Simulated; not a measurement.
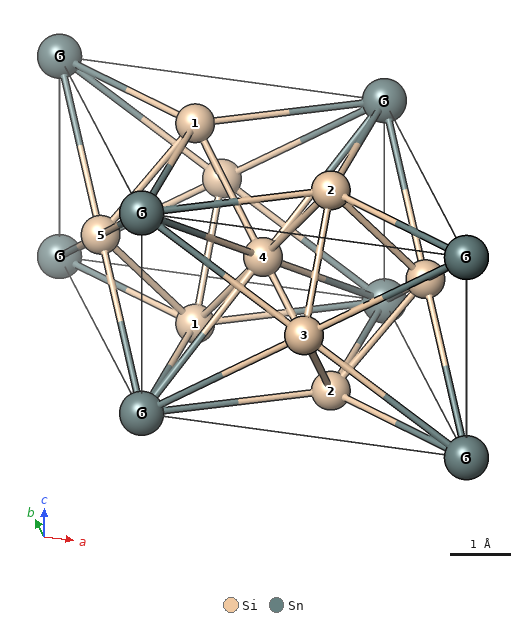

The structure as given in the input (ball-and-stick view of the cell of the calculation, seen at an oblique angle; atoms are numbered from 1 in the order of the input).

# Single-point calculation of SnSi₅

SnSi₅ (P6/mmm, 6 atoms in the cell), computed with DFT, PBE, plane waves, PAW, no spin polarisation.

The structure was made by a generator, so it may or may not be a known phase. Figures and captions count atoms from 1; the log counts them from 0 in places.

Input:
```yaml
crystal:
  lattice:
    - [5.6834393181, 0.0, 0.0]
    - [-2.8417196591, 4.9220028304, 0.0]
    - [0.0, 0.0, 3.8379644285]
  atoms:
    - { symbol: Si, position: [0.3333333333, 0.6666666667, 0.0] }
    - { symbol: Si, position: [0.6666666667, 0.3333333333, 0.0] }
    - { symbol: Si, position: [0.5, 0.0, 0.5] }
    - { symbol: Si, position: [0.5, 0.5, 0.5] }
    - { symbol: Si, position: [0.0, 0.5, 0.5] }
    - { symbol: Sn, position: [0.0, 0.0, 0.0] }
basis:
  ecutwfc: 420
kpoints:
  mp_grid: { grid: [4, 4, 3] }
hamiltonian:
  xc: pbe
scf:
  occupations: { method: gaussian, width: 0.1 }
output:
  forces: true
  eigenvalues: true
  stress: true
```

Hardware: 1 thread of AMD EPYC (Zen 3), 32 GiB of memory available, shared host.

Launch command:
```bash
dft run input.yaml --threads 1 --pin off --max-ram 2560MiB --backend cpu --events-out ev --progress --plain --runs-dir out
```

The program's output:
```
Engine: dft, x86_64-unknown-linux-gnu
Pseudopotentials: kind: paw
Pseudopotential: Si, paw, valence charge 4, recommended cutoff 420 eV (normal), Si.paw
Pseudopotential: Sn, paw, valence charge 14, recommended cutoff 420 eV (normal), Sn.paw
Functional definition: PBE
  parameter kappa = 0.804
  parameter beta = 0.06672455060314922
  exchange = pbe_x(kappa = kappa, mu = beta*pi^2/3)
  correlation = pbe_c(beta = beta)
Crystal: 6 atoms, lattice volume = 107.363 Å³
Basis set: ecut = 420 eV, 2125 PW (Γ), exchange–correlation on 80×80×54 points (8 copies of the dense FFT grid, shifted against one another)
Bands: 23, of which v1, the nominal top of the filled ones, is band 17 counted from 1 (16 counted from 0)
Symmetry: 24 space group operations
Space group: P6/mmm (ITA 191), of the structure as read, at distance tolerance 4.8e-5 Å
k-points: 8 of 48
Non-local potential: Si, projectors of the file, l = 0: 2, l = 1: 2, l = 2: 2
Non-local potential: Sn, projectors of the file, l = 0: 2, l = 1: 2, l = 2: 2, l = 3: 2
PAW form: soft (Blöchl's): semilocal exchange-correlation on the pseudo side does not see the compensation charge
PAW one-centre angular grid: Si, 110 points (default); XC on 64 Gauss nodes
PAW one-centre angular grid: Sn, 590 points (default); XC on 64 Gauss nodes
Initial density: superposition of atomic densities (neutral atoms: chi_scale 0, normalization atom), corrected by the library's trained network
Initial wavefunctions: pseudopotential atomic-orbital guess
Functional: x = pbe(κ = 0.804, μ = 0.2195149727645171), c = pbe(β = 0.06672455060314922)
SCF iter   1: F=—  HF=-9200.677455 eV  |F-HF|=—  |Δ(HF+E_count)|=         —  Δρ=3.20e-3  dr2=2.85e-2  ethr=1.77e-3  ⟨swp⟩=7.2  Hψ=1034  notcnv=0
preconditioner: auto → Kerker (q_TF=auto, 2.252 Å⁻¹)  [metal: Δε(μ)=0.099 eV  Ē_g=7.378 eV  σ=0.100 eV  W_gap=0.49  n_scr=26 (ndim 8)  ℏωp=17.6 eV  f_vac=0.000  D(μ)=4.10/eV (n_scr^D=32)]
SCF iter   2: F=—  HF=-9200.672791 eV  |F-HF|=—  |Δ(HF+E_count)|=   4.66e-3  Δρ=1.93e-3  dr2=1.08e-2  ethr=8.38e-5  ⟨swp⟩=1.0  Hψ=248  notcnv=0
SCF iter   3: F=—  HF=-9200.669948 eV  |F-HF|=—  |Δ(HF+E_count)|=   2.84e-3  Δρ=4.39e-4  dr2=3.76e-4  ethr=3.18e-5  ⟨swp⟩=2.4  Hψ=244  notcnv=0
SCF iter   4: F=—  HF=-9200.669830 eV  |F-HF|=—  |Δ(HF+E_count)|=   1.18e-4  Δρ=1.80e-4  dr2=4.60e-5  ethr=1.11e-6  ⟨swp⟩=2.0  Hψ=304  notcnv=0
SCF iter   5: F=—  HF=-9200.669806 eV  |F-HF|=—  |Δ(HF+E_count)|=   2.38e-5  Δρ=6.24e-5  dr2=3.76e-6  ethr=1.35e-7  ⟨swp⟩=2.0  Hψ=307  notcnv=0
SCF iter   6: F=—  HF=-9200.669804 eV  |F-HF|=—  |Δ(HF+E_count)|=   1.85e-6  Δρ=8.15e-6  dr2=1.11e-7  ethr=1.11e-8  ⟨swp⟩=2.0  Hψ=305  notcnv=0
SCF iter   7: F=-9200.669804 eV  HF=-9200.669804 eV  |F-HF|=5.11e-10  |Δ(HF+E_count)|=   1.06e-8  Δρ=1.13e-6  dr2=1.68e-9  ethr=2.94e-10  ⟨swp⟩=8.6  Hψ=850  notcnv=0
SCF 1 converged in 7 iterations: F = -9200.669804 eV  dr2 = 1.68e-9
  greatest PAW one-centre occupation: 0.992 electrons in one spin orbital (limit 2), on the Sn atom at site 5 (counted from 0), in its partial waves of l = 2
SCF converged after 7 iterations
Free energy (F): -9200.669804 eV
Harris-Foulkes:  -9200.669804 eV  (|F-HF|=5.11e-10)
Internal energy: -9200.650378 eV  (E = F + TS)
E sigma→0 (E₀):  -9200.660091 eV
Entropy (-TS):   -0.019427 eV (-3.238 meV/atom)
Fermi energy:    9.720323 eV
--- Per-component energies (eV) ---
  E_band       = -16.696175
  E_kinetic    = 386.621292
  E_local      = -1109.706221  (includes V_loc(G=0)·N_el)
  E_nonlocal   = 95.341880
  E_hartree    = 652.609717
  E_xc         = -661.314176
  E_vxc        = -333.044733  (∫ρ·V_xc dr)
  E_paw        = -6694.912353  (= ΣΔE_a)
  E_vpaw       = -361.128900  (= ΣTr[D̂ρ^β])
  E_aug_tail   = 0.000036  (compensation charges beyond the density's cutoff)
  E_ewald      = -1869.290553
  E_smearing   = -0.019427  (= −TS)
  E_closure    = 0.000000  (closes the sum)
  Σ components = -9200.669804   (vs F -9200.669804, Δ=0.00e0)
--- Forces (eV/Å), atoms counted from 1 ---
  atom   1  Si    -0.00000000     0.00000000     0.00000000
  atom   2  Si     0.00000000    -0.00000000    -0.00000000
  atom   3  Si     0.00000000     0.00000000     0.00000000
  atom   4  Si     0.00000000     0.00000000     0.00000000
  atom   5  Si     0.00000000     0.00000000    -0.00000000
  atom   6  Sn     0.00000000    -0.00000000    -0.00000000
  max |Σ_I F_I| component: 2.31e-17 eV/Å
--- Stress (GPa, compression-positive) ---
       -2.976257      -0.000000       0.000000
       -0.000000      -2.976257      -0.000000
        0.000000      -0.000000       4.943908
  P = ⅓ Tr σ = -0.3362 GPa (-3.362 kbar)
--- Band table (eV; the first three rows and the last of 8) ---
  k-point 0: bands = ["-11.9853", "-11.9853", "-11.9731", "-11.9525", "-11.9525", "-3.7467", "0.5326", "1.9865", "1.9865", "3.1654", "4.5049", "4.5049", "5.2161", "6.9766", "8.9801", "10.3468", "10.3468", "10.9754", "12.4554", "12.4554", "12.5274", "12.5274", "13.1405"]
  k-point 1: bands = ["-11.9839", "-11.9839", "-11.9626", "-11.9626", "-11.9439", "-2.6604", "0.5961", "1.5864", "2.9899", "2.9899", "4.1960", "4.7403", "5.6047", "5.6047", "6.2714", "6.2714", "8.8478", "8.8478", "8.9811", "13.2566", "13.5593", "13.5593", "14.9306"]
  k-point 2: bands = ["-11.9855", "-11.9846", "-11.9727", "-11.9526", "-11.9525", "-3.4231", "-0.7399", "1.6292", "1.9007", "3.7056", "5.4983", "5.5537", "6.5128", "7.4031", "7.8410", "9.6936", "9.9469", "10.2338", "10.7633", "11.4003", "11.8263", "12.3781", "12.7044"]
  k-point 7: bands = ["-11.9838", "-11.9831", "-11.9632", "-11.9629", "-11.9431", "-1.7515", "-0.6575", "1.2840", "1.6082", "2.5997", "3.9403", "5.0555", "5.4846", "7.4275", "8.2326", "8.3965", "8.8133", "10.6651", "10.9281", "11.4749", "11.7994", "12.3252", "13.1000"]
```

Key numbers:

| quantity | value |
| --- | --- |
| outcome | converged |
| space group (tolerance 0.01 Å) | P6/mmm (191) |
| electrons treated | 34 |
| free energy | −9200.6698 eV |
| Fermi energy | 9.720 eV |
| gap on the k-point mesh | none (metallic) |
| pressure | −0.34 GPa |
| largest force (length of the vector) | under 0.001 eV/Å |
| wall time | 1.3 s |
| peak memory | 0.38 GiB |

Remarks:

Settings chosen away from the usual ones: kpoints.mp_grid.grid set to [4, 4, 3] (from [12, 12, 10]). These settings are looser than, or depart from, a standard set-up, so the numbers are not reference values for this system.
